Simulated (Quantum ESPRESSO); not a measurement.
# Atomic motion in the optical modes of CH₄

CH₄, cubic, space group I4̄3m (No. 217), with a = 4.253 Å. The arrows show how the atoms move in three of the vibrations at the zone centre; half a period later all arrows turn round. Modes computed with LDA in Quantum ESPRESSO by linear response (a plane-wave cutoff of 1007 eV and 8 × 8 × 8 k-points), at the computed lattice constants.

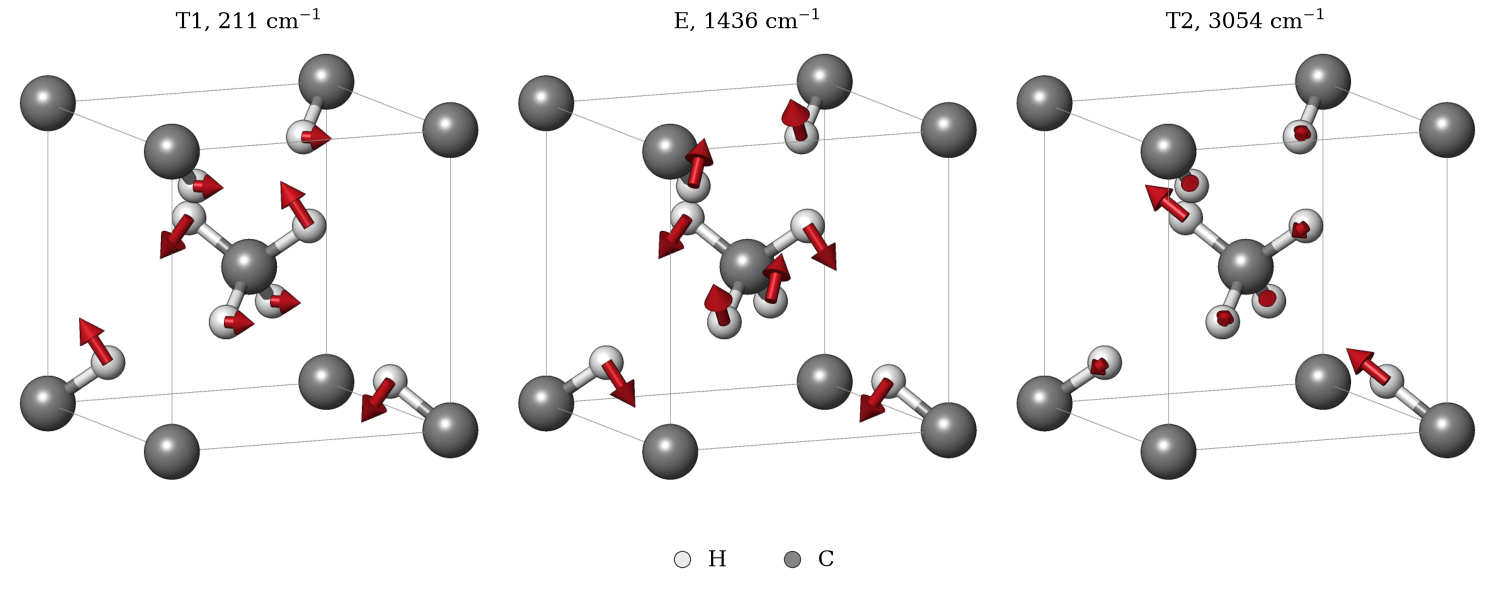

- The T1 mode at 211 cm⁻¹ is threefold, so the motion can also point elsewhere; in it only H atoms move.
- The E mode at 1436 cm⁻¹ is twofold, so the motion can also point elsewhere; in it the C atom stays at rest and the H atoms move.
- The T2 mode at 3054 cm⁻¹ is threefold, so the motion can also point elsewhere; in it H has 91 % of the kinetic energy.

Whether CH₄ takes this structure at room conditions isn't tested here.

Wall times in the study that this comes from, which may hold more runs than are used here (LDA, H4C, 5 atoms, k-mesh 8×8×8, cutoff 74 Ry), all on 4 MPI ranks of Arm Neoverse V1, shared host:

| program | run | wall time |
| --- | --- | --- |
| Quantum ESPRESSO's pw.x | SCF | 4.4 s |
| Quantum ESPRESSO's ph.x | phonons by linear response | 64 s |

Each time is that of one step. Some steps read the files of earlier runs, which need not all be listed here.

[This study's Quantum ESPRESSO runs used version 7.5.]
